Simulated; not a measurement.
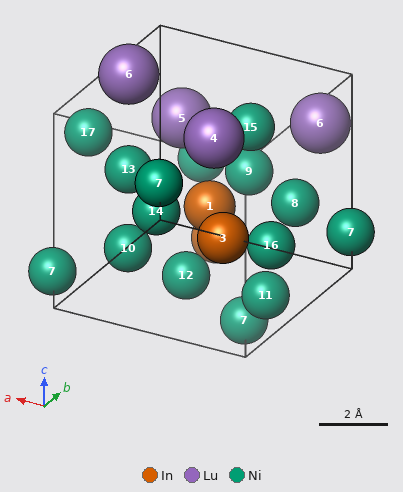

*The structure (spheres-only view of the cell of the calculation, seen at an oblique angle; atoms are numbered from 1 in the order of the input). An atom can appear more than once, as a periodic image.*

# LuInNi4: density-of-states calculation (part 1 of 2)

- system: LuInNi4 (disordered cell, 18 atoms in the cell)
- method: DFT PBE, scalar-relativistic, plane waves, PAW, no spin polarisation

The structure derives from a Materials Project entry. It belongs to a series of runs on one base structure; here: the glass on a finer mesh. Figures and captions count atoms from 1; the log counts them from 0 in places.

### Output
```
Lu: projections on atomic orbitals take those of the free atom [Kr 4d10] 4f14 5s2 5p6 5d1 6s2, of charge +0.00 (hamiltonian.pseudopotentials.projection_atoms); the dataset's partial waves leave at most 5.1e-5 of an orbital's norm unspanned inside its sphere
scf.n_extra_bands = 126 over 165 filled bands (N_el = 330.0): the run solves 291 bands
Engine: dft, aarch64-unknown-linux-gnu
Pseudopotentials: kind: paw
Pseudopotential: In, paw, valence charge 13, recommended cutoff 420 eV (normal), In.paw
Pseudopotential: Lu, paw, valence charge 25, recommended cutoff 420 eV (normal), Lu.paw
Pseudopotential: Ni, paw, valence charge 18, recommended cutoff 420 eV (normal), Ni.paw
Functional definition: PBE
  parameter kappa = 0.804
  parameter beta = 0.06672455060314922
  exchange = pbe_x(kappa = kappa, mu = beta*pi^2/3)
  correlation = pbe_c(beta = beta)
Crystal: 18 atoms, lattice volume = 278.923 Å³
Basis set: ecut = 420 eV, 5449 PW (Γ), exchange–correlation on 90×90×90 points (8 copies of the dense FFT grid, shifted against one another)
Bands: 291, of which v1, the nominal top of the filled ones, is band 165 counted from 1 (164 counted from 0)
Symmetry: 1 space group operations
Space group: P1 (ITA 1), of the structure as read, at distance tolerance 6.5e-5 Å
k-points: 8
Non-local potential: In, projectors of the file, l = 0: 2, l = 1: 2, l = 2: 2, l = 3: 2
Non-local potential: Lu, projectors of the file, l = 0: 3, l = 1: 2, l = 2: 2, l = 3: 3
Non-local potential: Ni, projectors of the file, l = 0: 3, l = 1: 2, l = 2: 3, l = 3: 1
PAW form: soft (Blöchl's): semilocal exchange-correlation on the pseudo side does not see the compensation charge
PAW one-centre angular grid: In, 590 points (default); XC on 64 Gauss nodes
PAW one-centre angular grid: Lu, 590 points (default); XC on 64 Gauss nodes
PAW one-centre angular grid: Ni, 590 points (default); XC on 64 Gauss nodes
Initial density: superposition of atomic densities (neutral atoms: chi_scale 0, normalization atom), corrected by the library's trained network
Initial wavefunctions: pseudopotential atomic-orbital guess
Functional: x = pbe(κ = 0.804, μ = 0.2195149727645171), c = pbe(β = 0.06672455060314922)
SCF iter   1: F=—  HF=-131070.881200 eV  |F-HF|=—  |Δ(HF+E_count)|=         —  Δρ=9.90e-3  dr2=1.87e-1  ethr=1.77e-3  ⟨swp⟩=6.0  Hψ=10753  notcnv=0  defer=823
preconditioner: auto → Kerker (q_TF=auto, 2.806 Å⁻¹)  [metal: Δε(μ)=0.024 eV  Ē_g=20.385 eV  σ=0.050 eV  W_gap=0.26  n_scr=92 (ndim 8)  ℏωp=33.6 eV  f_vac=0.002  D(μ)=16.05/eV (n_scr^D=170)]
SCF iter   2: F=—  HF=-131070.847979 eV  |F-HF|=—  |Δ(HF+E_count)|=   3.32e-2  Δρ=3.77e-3  dr2=3.74e-2  ethr=5.67e-5  ⟨swp⟩=2.4  Hψ=3881  notcnv=0  defer=913
SCF iter   3: F=—  HF=-131070.848826 eV  |F-HF|=—  |Δ(HF+E_count)|=   8.47e-4  Δρ=1.70e-3  dr2=9.71e-3  ethr=1.13e-5  ⟨swp⟩=3.2  Hψ=2328  notcnv=0  defer=913
SCF iter   4: F=—  HF=-131070.844035 eV  |F-HF|=—  |Δ(HF+E_count)|=   4.79e-3  Δρ=7.41e-4  dr2=2.87e-3  ethr=2.94e-6  ⟨swp⟩=3.0  Hψ=3308  notcnv=0  defer=914
SCF iter   5: F=—  HF=-131070.843760 eV  |F-HF|=—  |Δ(HF+E_count)|=   2.75e-4  Δρ=2.42e-4  dr2=4.49e-4  ethr=8.69e-7  ⟨swp⟩=2.0  Hψ=2337  notcnv=0  defer=914
SCF iter   6: F=—  HF=-131070.843705 eV  |F-HF|=—  |Δ(HF+E_count)|=   5.51e-5  Δρ=1.53e-4  dr2=7.33e-5  ethr=1.36e-7  ⟨swp⟩=2.0  Hψ=2420  notcnv=0  defer=914
SCF iter   7: F=—  HF=-131070.843554 eV  |F-HF|=—  |Δ(HF+E_count)|=   1.51e-4  Δρ=6.49e-5  dr2=1.39e-5  ethr=2.22e-8  ⟨swp⟩=3.0  Hψ=2879  notcnv=0  defer=914
SCF iter   8: F=—  HF=-131070.843545 eV  |F-HF|=—  |Δ(HF+E_count)|=   8.50e-6  Δρ=3.57e-5  dr2=5.31e-6  ethr=4.20e-9  ⟨swp⟩=3.4  Hψ=2715  notcnv=0  defer=914
SCF iter   9: F=—  HF=-131070.843543 eV  |F-HF|=—  |Δ(HF+E_count)|=   2.11e-6  Δρ=1.66e-5  dr2=1.45e-6  ethr=1.61e-9  ⟨swp⟩=3.0  Hψ=2598  notcnv=0  defer=914
SCF iter  10: F=—  HF=-131070.843543 eV  |F-HF|=—  |Δ(HF+E_count)|=   1.80e-7  Δρ=7.19e-6  dr2=2.12e-7  ethr=4.39e-10  ⟨swp⟩=2.0  Hψ=2391  notcnv=0  defer=914
SCF iter  11: F=—  HF=-131070.843543 eV  |F-HF|=—  |Δ(HF+E_count)|=   1.80e-9  Δρ=4.78e-6  dr2=9.30e-8  ethr=3.03e-11  ⟨swp⟩=24.2  Hψ=31005  notcnv=0
SCF iter  12: F=-131070.843543 eV  HF=-131070.843543 eV  |F-HF|=2.09e-8  |Δ(HF+E_count)|=   5.62e-8  Δρ=2.45e-6  dr2=3.20e-8  ethr=2.82e-11  ⟨swp⟩=12.9  Hψ=14022  notcnv=0
SCF 1 converged in 12 iterations: F = -131070.843543 eV  dr2 = 3.20e-8
  greatest PAW one-centre occupation: 1.001 electrons in one spin orbital (limit 2), on the Ni atom at site 15 (counted from 0), in its partial waves of l = 1
```

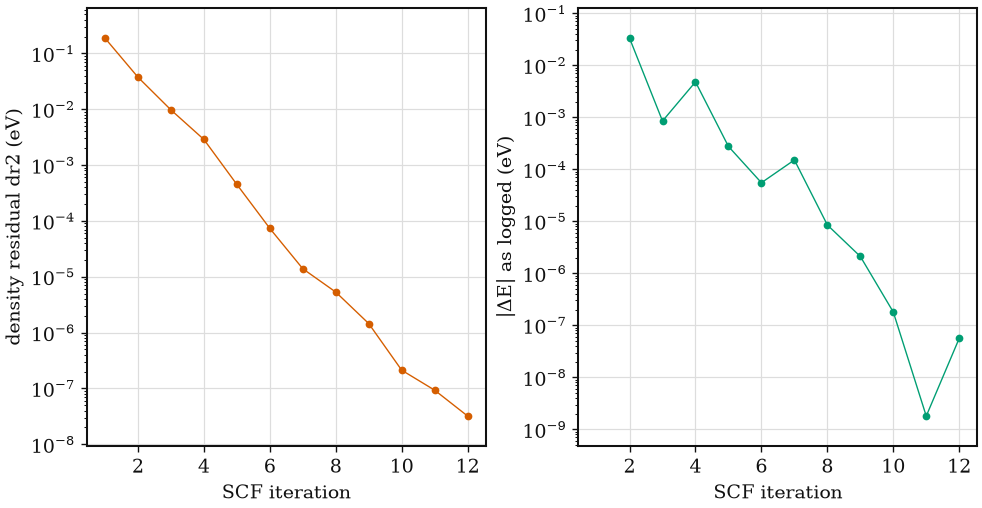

*Convergence of the self-consistent field: density residual dr2 and size of the energy change against the SCF iteration.*

The residual falls at every step.

```
SCF converged after 12 iterations
Free energy (F): -131070.843543 eV
Harris-Foulkes:  -131070.843543 eV  (|F-HF|=2.09e-8)
Internal energy: -131070.821292 eV  (E = F + TS)
E sigma→0 (E₀):  -131070.832418 eV
Entropy (-TS):   -0.022251 eV (-1.236 meV/atom)
Fermi energy:    15.533511 eV
--- Per-component energies (eV) ---
  E_band       = -3601.558837
  E_kinetic    = 5399.233197
  E_local      = -70783.145276  (includes V_loc(G=0)·N_el)
  E_nonlocal   = 10494.902377
  E_hartree    = 29953.730129
  E_xc         = -2318.427122
  E_vxc        = -2385.532174  (∫ρ·V_xc dr)
  E_paw        = -54185.452545  (= ΣΔE_a)
  E_vpaw       = -6234.498895  (= ΣTr[D̂ρ^β])
  E_aug_tail   = 0.006498  (compensation charges beyond the density's cutoff)
  E_ewald      = -49631.668552
  E_smearing   = -0.022251  (= −TS)
  E_closure    = -0.000000  (closes the sum)
  Σ components = -131070.843543   (vs F -131070.843543, Δ=0.00e0)
--- Forces (eV/Å), atoms counted from 1 ---
  atom   1  In     0.15902809    -0.37893915    -0.09558402
  atom   2  In    -0.12886500    -0.25352590    -0.11762906
  atom   3  In     0.11245906     0.09651066    -0.52943440
  atom   4  Lu    -0.33465646     0.07670798     0.34162747
  atom   5  Lu     0.31958927     0.39011734     0.34462783
  atom   6  Lu    -0.14369671    -0.24973367    -0.28988490
  atom   7  Ni    -0.04407265     0.07911140     0.20578332
  atom   8  Ni    -0.32169809     0.09270416     0.11736662
  atom   9  Ni    -0.34115838     0.21512270    -0.10776998
  atom  10  Ni     0.24699851    -0.12360249    -0.47657745
  atom  11  Ni     0.35873442    -0.06869515     0.15070711
  atom  12  Ni    -0.23473267     0.09306487    -0.04382669
  atom  13  Ni     0.25640832    -0.17467879     0.57501094
  atom  14  Ni    -0.05546954    -0.05887496    -0.28444047
  atom  15  Ni     0.08992274     0.24328979    -0.01648434
  atom  16  Ni     0.25073265    -0.27662292     0.10237501
  atom  17  Ni    -0.12713694     0.06347040     0.25634228
  atom  18  Ni    -0.06243814     0.23456071    -0.13226782
  max |Σ_I F_I| component: 5.86e-5 eV/Å
--- Stress (GPa, compression-positive) ---
        1.267784      -1.108795       0.593211
       -1.108795      -3.020076       0.113702
        0.593211       0.113702       0.396818
  P = ⅓ Tr σ = -0.4518 GPa (-4.518 kbar)
--- Band table (eV; the first three rows and the last of 8) ---
  k-point 0: bands = ["-87.3569", "-87.3318", "-87.3307", "-87.2739", "-87.2542", "-87.2455", "-87.2231", "-87.2014", "-87.1504", "-87.0907", ... 81 levels left out ..., "10.9487", "10.9584", "10.9711", "10.9756", "11.1421", "11.2310", "11.2335", "11.2394", "11.2477", "11.2586", "11.2710", "11.3085", "11.9945", "12.1065", "12.3357", "12.3708", "12.4504", "12.4846", "12.5883", "12.7014", "12.7639", "12.7755", "12.8920", "12.9007", "12.9707", "13.1084", "13.1746", "13.1949", "13.2822",
      "13.3001", "13.3397", "13.3576", "13.3807", "13.4583", "13.5536", "13.5717", "13.6449", "13.6796", "13.7122", "13.7540", "13.7727", "13.8609", "13.9279", "13.9987", "14.0206", "14.0540", "14.1744", "14.1824", "14.2019", "14.2498", "14.3182", "14.3494", "14.3895", "14.4453", "14.4973", "14.5007", "14.6037", "14.6578", "14.6930", "14.7117", "14.7418", "14.7927", "14.8548", "14.8960", "14.9024", "14.9668", "14.9987", "15.0178", "15.1158",
      "15.2003", "15.2198", "15.3394", "15.3938", "15.4300", "15.7499", "15.9137", "15.9608", "16.2661", "16.3573", "16.5208", "16.7408", "16.7631", "17.0132", "17.3531", "17.4347", "17.7697", "18.2027", "18.6375", "18.8993", "18.9703", "19.1334", "19.3856", "19.4372", "19.6669", "19.8417", "20.1529", "20.4418", "20.6972", "21.2934", "21.6422", "21.9682", "22.3164", "22.4017", "22.9024", "23.0301", "23.3172", "24.0894", "24.3193", "24.4330",
      "24.9336", "25.0452", "25.4129", "25.5305", "25.7695", "26.2629", "26.3659", "26.6217", "26.6723", "26.8687", "27.0472", "27.1190", "27.1862", "27.2902", "27.4336", "27.5341", "27.8141", "27.9247", "28.0897", "28.2155", "28.3797", "28.6879", "28.9487", "29.1855", "29.3542", "29.5255", "29.7283", "29.7842", "29.9619", "30.1865", "30.3918", "30.5415", "30.9090", "31.0411", "31.4071", "31.8843", "31.9904", "32.0370", "32.1912", "32.4120",
      "32.4475", "32.6201", "32.7675", "32.8671", "33.3239", "33.4600", "33.7345", "33.9669", "34.3011", "34.7157", "34.8733", "35.2917", "35.8128", "36.0800", "36.4984", "36.7696", "37.1089", "37.1929", "37.4311", "37.5680", "37.6487", "37.9212", "38.1360", "38.3794", "38.4531", "38.5263", "38.6628", "38.8683", "39.0978", "39.1841", "39.3331", "39.5465", "39.6194", "39.8200", "39.8885", "40.0742", "40.2445", "40.4167", "40.6172", "40.7770",
      "40.9068", "41.0038", "41.1587", "41.3437", "41.3619", "41.4885", "41.6376", "41.7818", "41.9253", "42.0402", "42.2630"]
  k-point 1: bands = ["-87.3569", "-87.3318", "-87.3307", "-87.2739", "-87.2542", "-87.2455", "-87.2231", "-87.2014", "-87.1504", "-87.0907", ... 81 levels left out ..., "10.9528", "10.9651", "11.0031", "11.2125", "11.2251", "11.2279", "11.2379", "11.2451", "11.2515", "11.2661", "11.3707", "11.4620", "11.6382", "11.8572", "11.9197", "12.1710", "12.2714", "12.4793", "12.4980", "12.6674", "12.7508", "12.8191", "12.8604", "13.0020", "13.0366", "13.0936", "13.1234", "13.1971", "13.2348",
      "13.3061", "13.3277", "13.3854", "13.4611", "13.4844", "13.5353", "13.5969", "13.6600", "13.6959", "13.7300", "13.7749", "13.8752", "13.8976", "13.9309", "13.9535", "13.9830", "14.0794", "14.1071", "14.1296", "14.1946", "14.2769", "14.3027", "14.3613", "14.4029", "14.4407", "14.4672", "14.5422", "14.5666", "14.5835", "14.7146", "14.7448", "14.7705", "14.8362", "14.8672", "14.9136", "14.9403", "14.9645", "15.0030", "15.0577", "15.1394",
      "15.2451", "15.2864", "15.3651", "15.4000", "15.4258", "15.5376", "15.7350", "15.9096", "16.2370", "16.3894", "16.6043", "16.8880", "17.0911", "17.3274", "17.4575", "17.6913", "17.8596", "18.3399", "18.5160", "18.7710", "19.0373", "19.2961", "19.4531", "19.5616", "19.8859", "20.0944", "20.3969", "20.8482", "21.0551", "21.3189", "21.6988", "21.9575", "22.1710", "22.6117", "22.6725", "23.1009", "23.4360", "23.7170", "23.8635", "24.0362",
      "24.5322", "24.6977", "24.8470", "25.0726", "25.2335", "25.4566", "25.5775", "25.8153", "26.1263", "26.3284", "26.4688", "26.8299", "26.9923", "27.1352", "27.4586", "27.5785", "27.7237", "27.9061", "28.0688", "28.4541", "28.7421", "28.9038", "29.2205", "29.2972", "29.6947", "29.7931", "30.2278", "30.4385", "30.6345", "30.9002", "31.0075", "31.2650", "31.7153", "31.7797", "31.8831", "31.9751", "32.3243", "32.3927", "32.6988", "32.9672",
      "33.2290", "33.2575", "33.4356", "33.6569", "33.9176", "33.9891", "34.3333", "34.5991", "34.6170", "34.7269", "34.8859", "35.1209", "35.3784", "35.4283", "35.8052", "36.0736", "36.0745", "36.2613", "36.3547", "36.6734", "36.8716", "37.0187", "37.2689", "37.4555", "37.6550", "37.7350", "38.1060", "38.2149", "38.3826", "38.5181", "38.8097", "39.0617", "39.3227", "39.4575", "39.5286", "39.9568", "39.9956", "40.2034", "40.3850", "40.5009",
      "40.6521", "40.9061", "41.2765", "41.3283", "41.5387", "41.6486", "42.0122", "42.0490", "42.2130", "42.3711", "42.5465"]
```

Time and hardware: the PBE single point behind this (18 atoms in its input) took 31 s on 8 threads of Arm Neoverse V2, with a peak memory of 2.6 GiB. Launch command: `dft run input.yaml --threads 8 --pin off --max-ram 14336MiB --backend cpu --events-out ev --progress --plain --runs-dir out`. The host was shared with other jobs. The program was a development build.
